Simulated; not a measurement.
# Heat capacity of Al from its phonons

Aluminum (Al) in the cubic space group Fm3̄m, with a = 4.014 Å. The phonons behind the curve were computed with PBEsol from force constants that density-functional perturbation theory gave on 4 × 4 × 4 wavevectors, at the computed lattice constants.

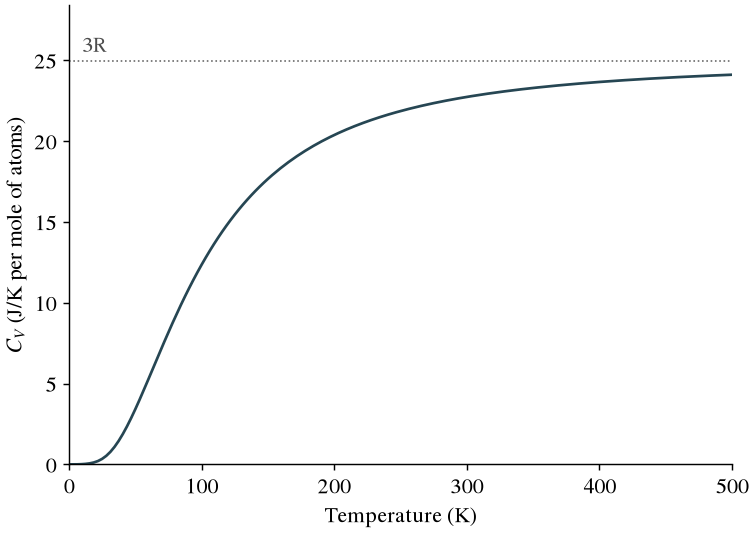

At 300 K the heat capacity is 22.7 J/K per mole of atoms, 91 % of the classical 3R = 24.9. It passes half of the classical value at 101 K. The highest phonon frequency is 330 cm⁻¹, which corresponds to 475 K: far below that temperature the stiffest modes are hardly excited. The calculation is harmonic and at constant volume, so a measured heat capacity at constant pressure lies somewhat higher at high temperature.

The run (DFPT phonons, PBEsol, Al, 1 atom, k-mesh 20×20×20, cutoff 420 eV, q-mesh 4×4×4) took 36 s on 4 threads of Arm Neoverse V2, shared host.
